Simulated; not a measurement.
# BP (F-43m): Ge_B, q = +1, part 2 of 2

One charge state (+1) of a substitutional impurity in BP (F-43m), run in a cell of 54 host atoms with 1 B taken out and 1 Ge put in.

Plane-wave PAW DFT, r2SCAN; relaxation and single points of a defect supercell at fixed charge in a uniform background.

So far: Set-up; Geometry, r2SCAN.

**3. Single point on the relaxed structure**

Level of this step: plane-wave PAW DFT, r2SCAN; single point of a charged defect supercell on the structure relaxed with r2SCAN; PAW set soft_1.

This run also reports how far each state near the gap is spread.

File qp1.point/input.yaml:

```yaml
crystal:
  checkpoint: "../qp1.relax.run"
  host: checkpoint
total_charge: 1
basis:
  ecutwfc: 500
  xc_grid: 2
hamiltonian:
  xc: r2scan
  pseudopotentials: { kind: paw, paw: { folder: soft_1 } }
kpoints:
  mp_grid: { grid: [2, 2, 2], shift: [0.5, 0.5, 0.5] }
scf:
  occupations: { method: fixed }
  max_iter: 60
output:
  forces: true
  eigenvalues: true
  charged_corrections:
    epsilon: 9.31
    static_epsilon: 9.42
    defect_position: [0.666667, 0.333333, 0.666667]
  eigenstates: { localisation: true }
  populations: true
  band_densities: [{ bands: [v1, v1] }, { bands: [c1, c1] }]
  write_density: true
  write_potential: true
  volumetric_format: npy
  elf: true
checkpoint:
  read: "../qp1.relax.run"
  write: "../qp1.point.run"
  compress: false
  write_wavefunctions: false
  write_every: 100000
```

Started as:

```
$ dft run input.yaml --threads 4 --pin off --max-ram 7536MiB --backend cpu --events-out ev --progress --plain --runs-dir out
```

Numbers of over 12 decimals in the logs are rounded to 6 here.

The log of the run:

```text
[...]
crystal.checkpoint: the structure is that of <dir>, a `relax` run, at its step 4: its result, under r2scan at a charge of 1 e; 54 atoms read, 0 with a starting moment; crystal.structure_sha256 for this input is
[...]
Crystal: 54 atoms, lattice volume = 630.129 Å³
Basis set: ecut = 500 eV, 16049 PW (Γ), exchange–correlation on 144×144×144 points (8 copies of the dense FFT grid, shifted against one another)
Bands: 167, of which v1, the nominal top of the filled ones, is band 113 counted from 1 (112 counted from 0)
Symmetry: 1 space group operations
[...]
k-points: 4 of 8 (time reversal used)
[...]
SCF iter   1: F=—  HF=-28904.428247 eV  |F-HF|=—  |Δ(HF+E_count)|=         —  Δρ=9.76e-7  dr2=4.46e-9  dr2_τ=9.75e-11  ethr=6.25e-12  ⟨swp⟩=3.0  Hψ=1581  notcnv=0
[...]
SCF iter   2: F=-28904.428247 eV  HF=-28904.428247 eV  |F-HF|=1.35e-9  |Δ(HF+E_count)|=   2.27e-9  Δρ=6.11e-7  dr2=1.76e-9  dr2_τ=3.70e-11  ethr=1.97e-12  ⟨swp⟩=8.0  Hψ=3052  notcnv=0
SCF 1 converged in 2 iterations: F = -28904.428247 eV  dr2 = 1.76e-9
[...]
SCF converged after 2 iterations
Free energy (F): -28904.428247 eV
[...]
Internal energy: -28904.428247 eV  (E = F + TS)
E sigma→0 (E₀):  -28904.428247 eV
Fermi energy:    9.273808 eV
[...]
--- Forces (eV/Å), atoms counted from 1 ---
  atom   1  B     -0.00040513    -0.00119622    -0.00128275
  atom   2  P      0.00160144     0.00158497     0.00329979
  [... 6 atoms left out ...]
  atom   9  B     -0.00317583     0.00126217     0.00350279
  [... 12 atoms left out ...]
  atom  22  P     -0.00172789     0.00031092     0.00037246
  [... 1 atom left out ...]
  atom  24  P      0.00505452     0.00683498    -0.00599916
  [... 3 atoms left out ...]
  atom  28  P      0.01057620    -0.00698772     0.01487932
  atom  29  B      0.00212051    -0.00504928    -0.00037505
  [... 10 atoms left out ...]
  atom  40  P      0.00143209    -0.00080716    -0.00251330
  atom  41  B     -0.00489246     0.00232280    -0.00221306
  [... 3 atoms left out ...]
  atom  45  B     -0.00306042    -0.00393472     0.00303984
  [... 1 atom left out ...]
  atom  47  Ge     0.00157899     0.00803222    -0.00170454
  [... 3 atoms left out ...]
  atom  51  B      0.00247669     0.00149935    -0.00001270
  [... 3 atoms left out ...]
  max |Σ_I F_I| component: 2.84e-3 eV/Å
--- Charged-cell corrections in eV (Makov–Payne, q = +1.000 e, ε = 9.310 of the electrons, 9.420 with the ions) ---
[...]
E_corr1          = +0.260537  (monopole, q²α_M/2εL)
  F Makov-Payne    = n/a  (the rows are of the electrons' constant alone; dft place-levels tells what screens the charge)
[...]
--- Band table (eV) ---
[...]
[... further k-points left out ...]
--- Löwdin populations: 54 sites ---
  site symbol       q [e]
     0      B      3.6280
     1      P      4.2726
  [... 6 atoms left out ...]
     8      B      3.6386
  [... 12 atoms left out ...]
    21      P      4.3678
  [... 1 atom left out ...]
    23      P      4.3709
  [... 3 atoms left out ...]
    27      P      4.3709
    28      B      3.6381
  [... 10 atoms left out ...]
    39      P      4.3705
    40      B      3.6381
  [... 3 atoms left out ...]
    44      B      3.6380
  [... 1 atom left out ...]
    46     Ge     13.8098
  [... 3 atoms left out ...]
    50      B      3.6385
  [... 3 atoms left out ...]
  spilling = 0.007988 (of n_electrons = 226.000000)
--- Band densities, each state counted as filled ---
  window                                       electrons  max residual (eV)  cut levels
  bands: [v1, v1]                               2.000000             1.6e-9           1
  bands: [c1, c1]                               2.000000             2.7e-5           0
```

It took 28 s on 4 threads of Arm Neoverse V1, shared host; peak memory 2.7 GiB.

States next to the filling edge at the first k-point, on the run's own zero (eigenstates.tsv). The participation number counts the atoms that a state is spread over, of 54; bands count from 0.

```
spin  band  energy (eV)  occupation  participation  largest share on  share
both   107        7.971        2.00           43.6               B31   0.05
both   108        8.326        2.00           49.5               P28   0.03
both   109        8.327        2.00           49.5               P40   0.03
both   110        8.491        2.00           53.3               B21   0.02
both   111        9.273        2.00           53.1               B51   0.03
both   112        9.274        2.00           53.1                B9   0.03
both   113       11.093        0.00           46.6              Ge47   0.05
both   114       11.281        0.00           52.2              Ge47   0.03
both   115       11.281        0.00           52.2              Ge47   0.03
both   116       11.587        0.00           49.7               P40   0.03
both   117       11.587        0.00           49.7               P28   0.03
```

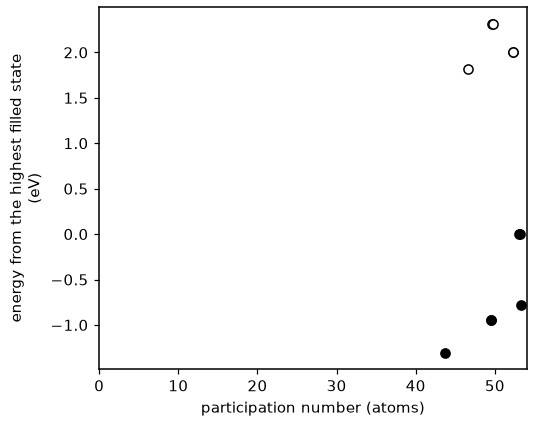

States next to the filling edge at the first k-point: energy against spread. Filled marks are occupied, open marks empty.

Under r2SCAN at the first k-point of a 2×2×2 shifted mesh, the highest filled state is spread over 53 of 54 atoms, and the lowest empty one, 1.82 eV above it, is spread over 47 of 54 atoms.

Valence electrons by atom (Löwdin), nearest atoms first, with the excess over far atoms of the same element, which can also hold differences between inequivalent host sites (the log counts sites from 0):

```
atom  distance from the centre (Å)  electrons  excess
Ge47                          0.00     13.810       -
 P22                          2.18      4.368   0.089
 P28                          2.19      4.371   0.092
 P40                          2.19      4.370   0.091
 P24                          2.19      4.371   0.092
 B45                          3.24      3.638   0.013
 B41                          3.24      3.638   0.013
 B29                          3.24      3.638   0.013
```

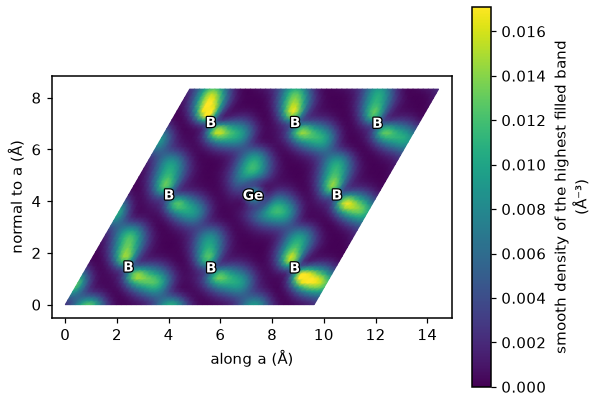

Smooth density of the highest filled band in the ac plane at fractional y = 0.333, through the centre, with atoms of B and Ge within 0.45 Å of it.

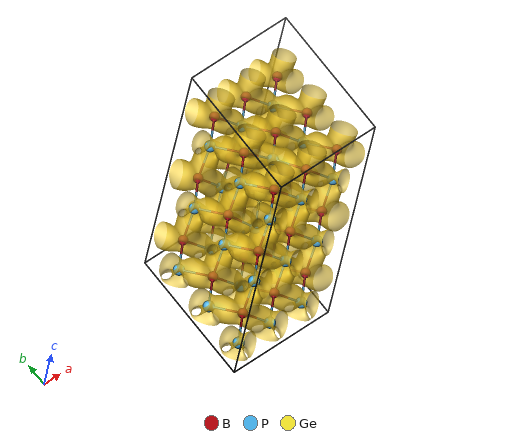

Surface of smooth density of the highest filled band = 0.0047 Å⁻³, which holds about 70 % of the integral of its size.

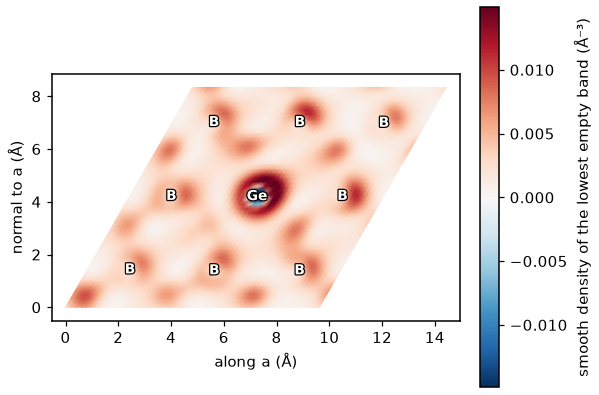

Smooth density of the lowest empty band in the ac plane at fractional y = 0.333, through the centre, with atoms of B and Ge within 0.45 Å of it.

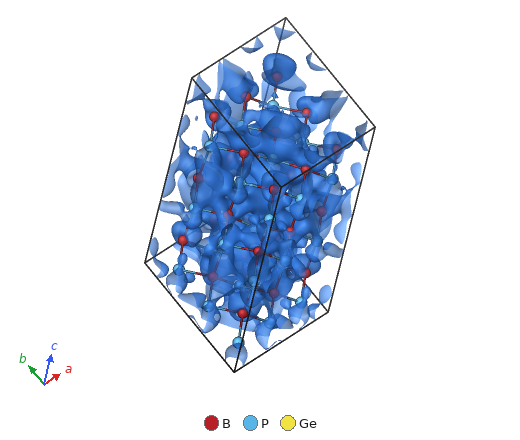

Surfaces of smooth density of the lowest empty band = ±0.0039 Å⁻³, which hold about 50 % of the integral of its size. The two colours are the two signs.

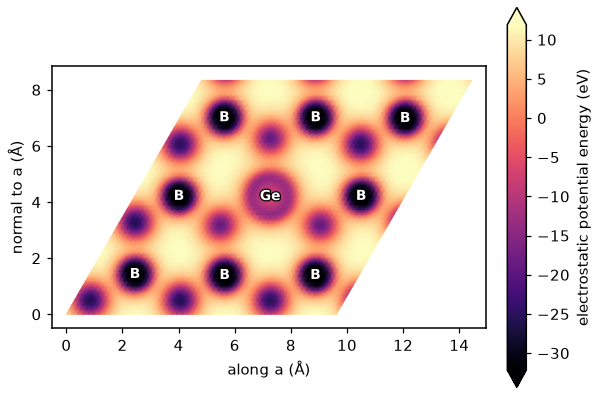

Electrostatic potential energy in the ac plane at fractional y = 0.333, through the centre, with atoms of B and Ge within 0.45 Å of it. With pseudopotentials it is smooth inside the atoms' cores, unlike the true potential.

From the caveats of place-levels on the r2SCAN run of this state at a 2×2×2 shifted mesh, each cut to its opening words:

- charge +1: it parts from the run at its places by a charge that spreads by about 2.7 Å along one vector (1.4 Å or more is wide), by its potential at epsilon 9.31, taken [...]

**4. What came out**

| Item | Value |
| --- | --- |
| charge | +1 |
| total moment | none, the run has no spin polarisation |
| energy gained in the first finished relaxation of this state as set up | 4.57 eV, from the randomly displaced start |
| largest displacement from the ideal sites | 0.23 Å |
| neighbours of Ge47 | P 2.19, P 2.19, P 2.19, P 2.19, B 3.24, B 3.24, B 3.24, B 3.24, B 3.24, B 3.24, B 3.24, B 3.25, B 3.25, B 3.25 Å |
| move of Ge47 off its site | 0.00 Å |
| highest filled state at the first k-point | spread over 53 of 54 atoms |
| lowest empty state at the first k-point | 1.82 eV above it, spread over 47 of 54 atoms |

What this shows: At charge +1 the cell relaxes by 4.57 eV from its start (a figure that depends in part on that start) in its first finished relaxation; after the last one (r2SCAN) atoms stand up to 0.23 Å from the ideal sites; at the first k-point the highest filled state is spread over 53 of 54 atoms and the lowest empty one lies 1.82 eV above it. place-levels (r2SCAN) holds charge +1 at 0 μB, and puts (+1/0) at 1.34 eV above the valence top, with a gap of 1.41 eV. The energy fell by 4.571 eV from the randomly displaced start; against the sites as typed, P22 ends farthest off, by 0.23 Å, once the mean shift is taken out. Against a neutral run at the same places, place-levels reads the difference in charge as wide (2.68 Å where it is widest against the cell, wide from 1.36 Å); the carrier so read can be that of either run. Limits: r2SCAN makes the gap too small and tends to spread out bound carriers.

[Logs are printed without paths, hosts, clocks, repeated set-up lines and the standing remarks that a program may print on its own settings, such as how far it seeks lower states.]

[Hosts, paths, dates, database ids (printed as entryN), source tags and the programs' standing remarks are cut or masked in the printed files.]

[A defect's name tells the site on which it was built; relaxed atoms can leave that site.]

[For some hosts the program warned that the k-mesh of the response run may be too coarse for force constants and the static dielectric constant; such warnings are not shown here.]
